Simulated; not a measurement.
## TiS2 (P-3m1): pressure against volume, fitted and tested on a withheld row

The database entry behind the starting cell is an old determination (1949), so it need not match the best structure at ambient conditions.

System: TiS2 (P-3m1), 2 S and 1 Ti in the cell. From the study “TiS2 (P-3m1): zone-centre modes under pressure”.

Method: DFT PBE+D3(BJ), scalar-relativistic, plane waves, PAW; PAW set soft_1. Settings shared by all rows: cutoff 420 eV, 15×15×8 k-mesh. Only the zone centre was solved, so an instability at another wavevector cannot show here.

Each row is one cell with its response, relaxed at fixed volume as far as symmetry leaves anything free; energies are extrapolated to zero smearing, and E0 is that at rest; shape and atoms are relaxed in each cell where symmetry leaves them free; all runs use 15×15×8 k points and Methfessel-Paxton smearing of 0.2 eV.

Computed values, one withheld:

| volume (Å³/atom) | pressure (GPa) |
| --- | --- |
| 16.205 | 6.381 |
| 16.566 | 4.692 |
| 16.926 | 3.226 |
| 17.286 | 1.964 |
| 17.646 | 0.890 |
| 17.826 | 0.420 |
| 18.006 | 0.002 |
| 18.366 | -0.705 |
| 18.726 | -1.245 |
| 19.086 | ? |

Fit the rows given and predict the pressure at volume = 19.086 Å³/atom.

**Law.** The bulk modulus is B = −dP/d ln V, and it changes with volume, so the pressure is fitted as a parabola in u = ln(V/17.826). In symbols, P = c0 + c1 u + c2 u², with pressure in GPa.

**Fit.** Least squares on 9 rows gives c0 = 0.42651, c1 = -43.7363 and c2 = 196.833.

| volume (Å³/atom) | u | computed | fit | computed − fit |
| --- | --- | --- | --- | --- |
| 16.205 | -0.095338 | 6.381 | 6.3853 | -0.0043 |
| 16.566 | -0.073306 | 4.692 | 4.6904 | 0.0016 |
| 16.926 | -0.051807 | 3.226 | 3.2207 | 0.0053 |
| 17.286 | -0.030761 | 1.964 | 1.9581 | 0.0059 |
| 17.646 | -0.010149 | 0.890 | 0.8907 | -0.0007 |
| 17.826 | 0 | 0.420 | 0.4265 | -0.0065 |
| 18.006 | 0.010047 | 0.002 | 0.0070 | -0.0050 |
| 18.366 | 0.029843 | -0.705 | -0.7034 | -0.0016 |
| 18.726 | 0.049255 | -1.245 | -1.2502 | 0.0052 |

At V = 17.826, where u = 0, the slope gives B = −dP/d ln V = 43.7 GPa. The fit crosses zero pressure at u = 0.0102, V = 18.01 Å³/atom.

**Prediction.** At volume = 19.086 Å³/atom, u = 0.068297, so the law predicts -1.6424 GPa. The computed value is -1.662 GPa, 0.0196 below the prediction (1.2 % of it). The row lies beyond the fitted rows, so this is an extrapolation. The miss is 4.4 times the rms residual of the fit, 0.0045.

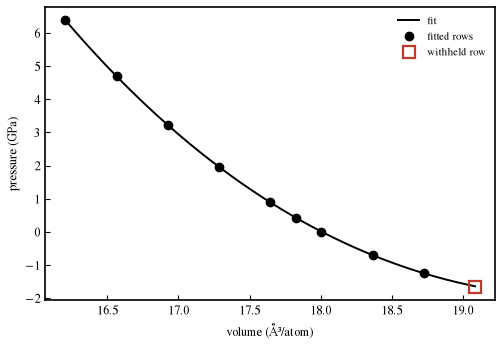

The rows, the fitted law and the withheld row.

Measured cost of this study's runs, whether or not they are used above (PBE+D3(BJ), TiS2, 3 atoms, k-mesh 15×15×8, cutoff 420 eV), all on 4 threads of Intel Xeon at 2.70GHz, shared host:

| run | runs | wall time |
| --- | --- | --- |
| cell relaxation | 11 | 9.6 to 19 s each |
| DFPT phonons | 10 | 40 to 55 s each |

[Hosts, paths, dates, database ids (printed as entryN), source tags and the programs' standing remarks are cut or masked in the printed files.]
